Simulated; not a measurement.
**Run report: LaRh (charge +0.2), single-point calculation**

LaRh (Cmcm, 4 atoms in the cell, total charge +0.2), computed with DFT LDA, scalar-relativistic, plane waves, PAW, no spin polarisation.

The structure derives from a Materials Project entry. Figures and captions count atoms from 1; the log counts them from 0 in places.

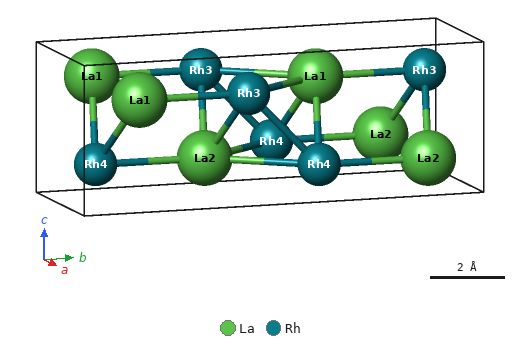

The structure as given in the input (ball-and-stick view of the cell 2 times as large as that of the calculation, set on its symmetry axes, seen slightly off an axis; atoms are numbered from 1 in the order of the input).

The input
```yaml
crystal:
  lattice:
    - [1.98258823, -5.742267175, 0.0]
    - [1.98258823, 5.742267175, 0.0]
    - [0.0, 0.0, 4.14756134]
  atoms:
    - { symbol: La, position: [0.861356, 0.138644, 0.75] }
    - { symbol: La, position: [0.138644, 0.861356, 0.25] }
    - { symbol: Rh, position: [0.58839867, 0.41160133, 0.75] }
    - { symbol: Rh, position: [0.41160133, 0.58839867, 0.25] }
total_charge: 0.2
basis:
  ecutwfc: 420
  fft_grid_basis: typed
kpoints:
  mp_grid: { grid: [10, 10, 8] }
hamiltonian:
  xc: lda
scf:
  occupations: { method: gaussian, width: 0.05 }
output:
  forces: true
  stress: true
  eigenvalues: true
  bader: true
  write_density: true
  volumetric_format: npy
```

Launch command:
```bash
dft run input.yaml --threads 1 --pin off --max-ram 2560MiB --backend cpu --events-out ev --progress --plain --runs-dir out
```

Output
```
Engine: dft, x86_64-unknown-linux-gnu
Pseudopotentials: kind: paw
Pseudopotential: La, paw, valence charge 11, recommended cutoff 420 eV (normal), La.paw
Pseudopotential: Rh, paw, valence charge 17, recommended cutoff 420 eV (normal), Rh.paw
Functional definition: SPW92
  exchange = slater_x
  correlation = pw_c
Crystal: 4 atoms, lattice volume = 94.436 Å³
Basis set: ecut = 420 eV, 1845 PW (Γ)
Bands: 34, of which v1, the nominal top of the filled ones, is band 28 counted from 1 (27 counted from 0)
Symmetry: 8 space group operations
Space group: Cmcm (ITA 63), of the structure as read, at distance tolerance 4.6e-5 Å
k-points: 155 of 800
Non-local potential: La, projectors of the file, l = 0: 3, l = 1: 2, l = 2: 2, l = 3: 3
Non-local potential: Rh, projectors of the file, l = 0: 3, l = 1: 2, l = 2: 2, l = 3: 1
PAW form: soft (Blöchl's): semilocal exchange-correlation on the pseudo side does not see the compensation charge
PAW frozen core: La, regenerated for the run's functional, and the local potential with it (the file was generated under x = pbe(κ = 0.804, μ = 0.2195149727645171), c = pbe(β = 0.06672455060314922))
PAW frozen core: Rh, regenerated for the run's functional, and the local potential with it (the file was generated under x = pbe(κ = 0.804, μ = 0.2195149727645171), c = pbe(β = 0.06672455060314922))
PAW one-centre angular grid: La, 590 points (default); XC on 64 Gauss nodes
PAW one-centre angular grid: Rh, 590 points (default); XC on 64 Gauss nodes
Initial density: superposition of atomic densities (neutral atoms scaled as one to the charged cell's electrons: chi_scale 0, normalization atom), corrected by the library's trained network
Initial wavefunctions: pseudopotential atomic-orbital guess
Functional: x = slater, c = lda
SCF iter   1: F=—  HF=-24715.185451 eV  |F-HF|=—  |Δ(HF+E_count)|=         —  Δρ=2.33e-2  dr2=9.06e-1  ethr=1.77e-3  ⟨swp⟩=6.7  Hψ=24243  notcnv=0
preconditioner: auto → Kerker (q_TF=auto, 2.499 Å⁻¹)  [metal: Δε(μ)=0.013 eV  Ē_g=8.296 eV  σ=0.050 eV  W_gap=0.15  n_scr=26 (ndim 8)  ℏωp=22.9 eV  f_vac=0.000  D(μ)=2.71/eV (n_scr^D=22)]
SCF iter   2: F=—  HF=-24715.101330 eV  |F-HF|=—  |Δ(HF+E_count)|=   8.41e-2  Δρ=1.40e-2  dr2=2.43e-1  ethr=1.62e-3  ⟨swp⟩=2.9  Hψ=9429  notcnv=0  defer=236
SCF iter   3: F=—  HF=-24715.077068 eV  |F-HF|=—  |Δ(HF+E_count)|=   2.43e-2  Δρ=3.69e-3  dr2=1.93e-2  ethr=4.36e-4  ⟨swp⟩=3.0  Hψ=8569  notcnv=0  defer=246
SCF iter   4: F=—  HF=-24715.073560 eV  |F-HF|=—  |Δ(HF+E_count)|=   3.51e-3  Δρ=7.05e-4  dr2=8.49e-4  ethr=3.46e-5  ⟨swp⟩=3.1  Hψ=10595  notcnv=0  defer=246
SCF iter   5: F=—  HF=-24715.073394 eV  |F-HF|=—  |Δ(HF+E_count)|=   1.66e-4  Δρ=3.19e-4  dr2=2.11e-4  ethr=1.52e-6  ⟨swp⟩=2.0  Hψ=8873  notcnv=0  defer=246
SCF iter   6: F=—  HF=-24715.073369 eV  |F-HF|=—  |Δ(HF+E_count)|=   2.52e-5  Δρ=4.67e-5  dr2=2.95e-6  ethr=3.79e-7  ⟨swp⟩=2.1  Hψ=7020  notcnv=0  defer=246
SCF iter   7: F=—  HF=-24715.073369 eV  |F-HF|=—  |Δ(HF+E_count)|=   7.02e-9  Δρ=2.92e-5  dr2=1.32e-6  ethr=5.29e-9  ⟨swp⟩=2.0  Hψ=9104  notcnv=0  defer=244
SCF iter   8: F=-24715.073369 eV  HF=-24715.073369 eV  |F-HF|=6.12e-9  |Δ(HF+E_count)|=   9.52e-8  Δρ=3.35e-6  dr2=1.65e-8  ethr=1.79e-10  ⟨swp⟩=12.7  Hψ=27636  notcnv=0
SCF 1 converged in 8 iterations: F = -24715.073369 eV  dr2 = 1.65e-8
  greatest PAW one-centre occupation: 1.000 electrons in one spin orbital (limit 2), on the Rh atom at site 3 (counted from 0), in its partial waves of l = 0
SCF converged after 8 iterations
Free energy (F): -24715.073369 eV
Harris-Foulkes:  -24715.073369 eV  (|F-HF|=6.12e-9)
Internal energy: -24715.069979 eV  (E = F + TS)
E sigma→0 (E₀):  -24715.071674 eV
Entropy (-TS):   -0.003390 eV (-0.848 meV/atom)
Fermi energy:    14.430451 eV
--- Per-component energies (eV) ---
  E_band       = -406.783303
  E_kinetic    = 1535.438259
  E_local      = -5415.256363  (includes V_loc(G=0)·N_el)
  E_nonlocal   = 928.350786
  E_hartree    = 2041.557776
  E_xc         = -716.099036
  E_vxc        = -848.805852  (∫ρ·V_xc dr)
  E_paw        = -17420.291712  (= ΣΔE_a)
  E_vpaw       = -689.630410  (= ΣTr[D̂ρ^β])
  E_aug_tail   = 0.001513  (compensation charges beyond the density's cutoff)
  E_ewald      = -5670.661598
  E_core_change = 1.890397  (= ΣΔE_core)
  E_smearing   = -0.003390  (= −TS)
  E_closure    = 0.000000  (closes the sum)
  E_deformation_potential = 4.656952  (in the stress; not in F)
  Σ components = -24715.073369   (vs F -24715.073369, Δ=0.00e0)
--- Forces (eV/Å), atoms counted from 1 ---
  atom   1  La     0.00000000    -0.11822435     0.00000000
  atom   2  La     0.00000000     0.11822435     0.00000000
  atom   3  Rh     0.00000000     0.15934945     0.00000000
  atom   4  Rh     0.00000000    -0.15934945     0.00000000
  max |Σ_I F_I| component: 2.78e-17 eV/Å
--- Stress (GPa, compression-positive) ---
       -3.907772       0.000000       0.000000
        0.000000      -4.079850       0.000000
        0.000000       0.000000      -4.793406
  P = ⅓ Tr σ = -4.2603 GPa (-42.603 kbar)
--- Band table (eV; the first three rows and the last of 155) ---
  k-point 0: bands = ["-62.9228", "-62.9088", "-30.9802", "-30.9334", "-30.9317", "-30.9137", "-30.8959", "-30.8527", "-17.4791", "-17.3170", "-1.6819", "-1.2501", "-1.0193", "-0.8337", "-0.8297", "-0.7106", "10.1703", "10.9044", "11.2497", "11.5619", "11.7085", "11.7219", "12.3752", "12.3995", "13.3563", "13.4108", "13.4717", "13.9270", "16.2148", "16.3077", "16.8248", "16.8429", "17.0049", "17.0125"]
  k-point 1: bands = ["-62.9223", "-62.9093", "-30.9805", "-30.9394", "-30.9309", "-30.9144", "-30.8906", "-30.8527", "-17.4684", "-17.3185", "-1.6431", "-1.3013", "-1.0191", "-0.9162", "-0.8480", "-0.7416", "10.3974", "11.0574", "11.3991", "11.4018", "11.8143", "12.0260", "12.2246", "12.7261", "13.3211", "13.4137", "13.5516", "13.6998", "16.0575", "16.3863", "16.6575", "16.8574", "17.0041", "17.0374"]
  k-point 2: bands = ["-62.9207", "-62.9108", "-30.9806", "-30.9514", "-30.9288", "-30.9161", "-30.8802", "-30.8535", "-17.4399", "-17.3249", "-1.5333", "-1.4132", "-1.1231", "-1.0157", "-0.8853", "-0.8354", "10.9765", "11.3311", "11.4797", "11.8103", "12.1181", "12.2388", "12.3487", "13.0852", "13.1643", "13.2494", "13.3477", "14.0544", "15.7946", "16.2072", "16.4421", "16.5118", "16.9376", "16.9644"]
  k-point 154: bands = ["-62.9157", "-62.9157", "-30.9737", "-30.9737", "-30.9222", "-30.9222", "-30.8611", "-30.8611", "-17.3647", "-17.3647", "-1.7913", "-1.7913", "-0.9708", "-0.9708", "-0.8496", "-0.8496", "12.0893", "12.0893", "12.2430", "12.2430", "12.2758", "12.2758", "12.8833", "12.8833", "13.0160", "13.0160", "13.3968", "13.3968", "15.4289", "15.4289", "16.5773", "16.5773", "16.8820", "16.8820"]
--- Bader charges: 4 sites ---
  site symbol  charge [e]  shift [e]
     0     La      1.2275     0.0000
     1     La      1.2275     0.0000
     2     Rh     -1.1275     0.0000
     3     Rh     -1.1275     0.0000
  estimated error of the sums over rays = 4.3e-4 e
```

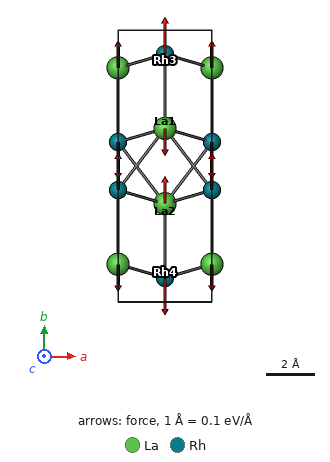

Forces on the atoms as red arrows (ball-and-stick view of the cell 2 times as large as that of the calculation, set on its symmetry axes, along the c axis; atoms are numbered from 1 in the order of the input). The largest act on Rh3, Rh4 (0.16 eV/Å); La1, La2 (0.12 eV/Å). The geometry is not a stationary point of this energy.

Key numbers

- outcome: converged
- space group (tolerance 0.01 Å): Cmcm (63)
- electrons treated: 55.800
- free energy: −24715.0734 eV
- Fermi energy: 14.430 eV
- gap on the k-point mesh: none (metallic)
- pressure: −4.26 GPa
- largest force (length of the vector): 0.159 eV/Å
- hardware: 1 thread of Intel Xeon (Sapphire Rapids), 64 GiB of memory available, shared host
- wall time: 42 s
- peak memory: 0.67 GiB
